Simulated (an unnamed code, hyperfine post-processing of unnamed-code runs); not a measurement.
# Li2MnO3: paramagnetic NMR shifts, part 2 of 2

How far does Mn shift the 7Li and 17O resonances of Li2MnO3 at 340 K?

DFT, PBEsol+U, plane-wave PAW, default files, collinear spin, scalar-relativistic.

So far: The starting structure; All moments parallel; Reversing single moments.

**3. Reversing single moments (continued)**

The parallel state has -11918.5772 eV at zero smearing. Each flip reverses one ion with all its periodic images. It gives an energy and, by half the change of the contact field, the share of that set of ions in each shift at 340 K (ppm; atoms of one site can get unlike shares):

| atom reversed | energy (eV) | change (meV) | Li(1) | Li(2) | Li(3) | O(1) | O(2) |
| --- | --- | --- | --- | --- | --- | --- | --- |
| Mn1 | -11918.5524 | 24.8 | 375 / 485 | 453 | 889 | 629 / 885 | 494 |

In mean-field theory Θ = ΔE (S + 1) / (6 S k_B): Θ = 80 K. Couplings between an ion and its own images are missing, but in this cell they lie beyond the nearest magnetic neighbours. Θ = 0 is used for the shifts.

**4. The ladder of functionals**

Spin transfer to the ligands hangs on how far the functional delocalises the open shell, so other levels show how much the fields depend on it.

Contact fields (T) with all moments parallel; times on 4 threads of Arm Neoverse V1, shared host. B3LYP ran on a 4×4×3 mesh, against 5×5×5 for the first row. Each level takes the cutoff that its files ask for.

| level | moment (μB) | time | Li(1) | Li(2) | Li(3) | O(1) | O(2) |
| --- | --- | --- | --- | --- | --- | --- | --- |
| PBEsol +U Mn 3.9 eV | 6.00 | 16 s | 0.261 | 0.275 | 0.540 | 0.460 | 0.300 |
| r2SCAN | 6.00 | 29 s | 0.255 | 0.262 | 0.523 | 1.38 | 1.27 |
| r2SCAN +U Mn 2 eV | 6.00 | 30 s | 0.222 | 0.232 | 0.479 | 1.03 | 0.931 |
| B3LYP | 6.00 | 60 s | 0.244 | 0.250 | 0.504 | 0.839 | 0.728 |

**5. From fields to shifts**

The shift is δ = B · g μB (S + 1) / (3 k_B (T − Θ)) with g = 2; at 340 K and Θ = 0 K one tesla gives 3293 ppm. The anisotropy is a sum over point dipoles on the Mn ions, scaled alike; on atoms bound to Mn, spin in their own p shell adds an anisotropy that this leaves out.

| site | nucleus | δ_iso (ppm) | with the calculated Θ | reduced anisotropy (ppm) | asymmetry |
| --- | --- | --- | --- | --- | --- |
| Li(1) | 7Li | 859 | 1120 | 1410 | 0.21 |
| Li(2) | 7Li | 906 | 1190 | 1530 | 0.62 |
| Li(3) | 7Li | 1780 | 2330 | -2020 | 0.02 |
| O(1) | 17O | 1510 | 1980 | -2530 | 0.43 |
| O(2) | 17O | 988 | 1290 | -2460 | 0.49 |

The reduced anisotropy is δ_zz − δ_iso, with zz the principal value farthest from δ_iso. The Weiss constant adds its own doubt: exchange couplings from semilocal functionals with a U can miss even their sign, and a Θ lower by 100 K would lower every shift by 23 %.

7Li MAS at 11.7 T (193.6 MHz), 40 kHz, 340 K; contact and dipolar shift alone, no orbital or quadrupolar part; the isotropic lines and the strongest sidebands, 30 of 48 lines. NMR lines, with heights relative to the strongest:

| position (ppm) | label | intensity |
| --- | --- | --- |
| -126.6 | Li(2) -5 | 13 |
| 33.1 | Li(1) -4 | 25 |
| 80.0 | Li(2) -4 | 22 |
| 239.7 | Li(1) -3 | 79 |
| 286.5 | Li(2) -3 | 24 |
| 446.3 | Li(1) -2 | 100 |
| 493.1 | Li(2) -2 | 28 |
| 539.1 | Li(3) -6 | 12 |
| 652.9 | Li(1) -1 | 61 |
| 699.7 | Li(2) -1 | 29 |
| 859.5 | Li(1) centre | 31 |
| 906.3 | Li(2) centre | 24 |
| 952.3 | Li(3) -4 | 13 |
| 1066.1 | Li(1) +1 | 35 |
| 1112.9 | Li(2) +1 | 20 |
| 1272.7 | Li(1) +2 | 36 |
| 1365.4 | Li(3) -2 | 14 |
| 1479.3 | Li(1) +3 | 25 |
| 1526.1 | Li(2) +3 | 15 |
| 1572.0 | Li(3) -1 | 16 |
| 1685.9 | Li(1) +4 | 39 |
| 1732.7 | Li(2) +4 | 15 |
| 1778.6 | Li(3) centre | 12 |
| 1892.4 | Li(1) +5 | 28 |
| 1939.3 | Li(2) +5 | 16 |
| 2099.0 | Li(1) +6 | 16 |
| 2191.8 | Li(3) +2 | 24 |
| 2398.4 | Li(3) +3 | 35 |
| 2605.0 | Li(3) +4 | 42 |
| 2811.6 | Li(3) +5 | 19 |

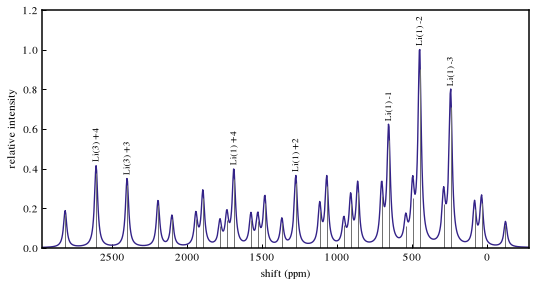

The NMR spectrum, broadened with Lorentzians of width 26 ppm; bars mark the lines.

17O MAS at 11.7 T (67.6 MHz), 40 kHz, 340 K; contact and dipolar shift alone, no orbital or quadrupolar part; lines under 1.5 % of the strongest are left out. NMR lines, with heights relative to the strongest:

| position (ppm) | label | intensity |
| --- | --- | --- |
| -1972.4 | O(2) -5 | 1.6 |
| -1446.5 | O(1) -5 | 3.7 |
| -1380.3 | O(2) -4 | 5.6 |
| -854.4 | O(1) -4 | 13 |
| -788.3 | O(2) -3 | 14 |
| -262.3 | O(1) -3 | 29 |
| -196.2 | O(2) -2 | 24 |
| 329.7 | O(1) -2 | 49 |
| 395.9 | O(2) -1 | 18 |
| 921.8 | O(1) -1 | 30 |
| 988.0 | O(2) centre | 28 |
| 1513.9 | O(1) centre | 54 |
| 1580.1 | O(2) +1 | 50 |
| 2106.0 | O(1) +1 | 100 |
| 2172.1 | O(2) +2 | 28 |
| 2698.1 | O(1) +2 | 60 |
| 2764.2 | O(2) +3 | 8.5 |
| 3290.1 | O(1) +3 | 17 |
| 3356.3 | O(2) +4 | 2.1 |
| 3882.2 | O(1) +4 | 4.1 |

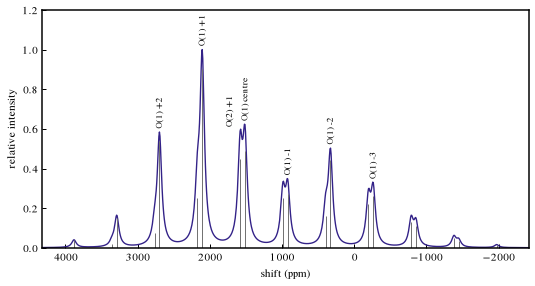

The NMR spectrum, broadened with Lorentzians of width 74 ppm; bars mark the lines.

**6. Summary of results**

```json
{
  "spin of Mn": "1.50",
  "Weiss constant, mean field (rough, not used)": "80 K",
  "7Li contact shift at 340 K, Θ = 0 K": "859, 906, 1780 ppm",
  "17O contact shift at 340 K, Θ = 0 K": "1510, 988 ppm"
}
```

At 340 K the Mn moments shift 7Li on Li(1) by 859 ppm, 7Li on Li(2) by 906 ppm, 7Li on Li(3) by 1780 ppm, 17O on O(1) by 1510 ppm and 17O on O(2) by 988 ppm, scaled with a pure Curie law. No measured Weiss constant is at hand, and the one from single flips is too rough to scale with, so the shifts are given for a pure Curie law; each 30 K of Θ would move them by about 9 %. The calculated Θ of 80 K would multiply them by 1.31. Over the levels shown that keep the moment, the field at Li(1) runs from 0.222 T (r2SCAN +U Mn 2 eV) to 0.261 T (PBEsol +U Mn 3.9 eV). 2 further runs of this session (trial settings, or flips that did not finish) are not shown. All this holds only well above the ordering temperature and the strongest exchange, neither of which is computed. The orbital (chemical) shift and the pseudocontact shift from g anisotropy are not included. For anions bound to the magnetic ion the point-dipole anisotropy lacks the spin in their own p orbitals, and their lines are broad and relax fast. On O(1) and O(2) total and valence fields differ by over a quarter of the total (by up to 1.5 times the total); that core part hangs on the functional and on the program's treatment of the cores, and where it exceeds the total neither size nor sign of the shift is settled. The dipole sum is for a spherical crystallite; bulk susceptibility, which broadens real lines, and quadrupolar couplings are left out.

[Logs are printed without paths, hosts, clocks, repeated set-up lines and the standing remarks that a program may print on its own settings, such as how far it seeks lower states.]

[Hosts, paths, dates, database ids (printed as entryN), source tags and the programs' standing remarks are cut or masked in the printed files.]
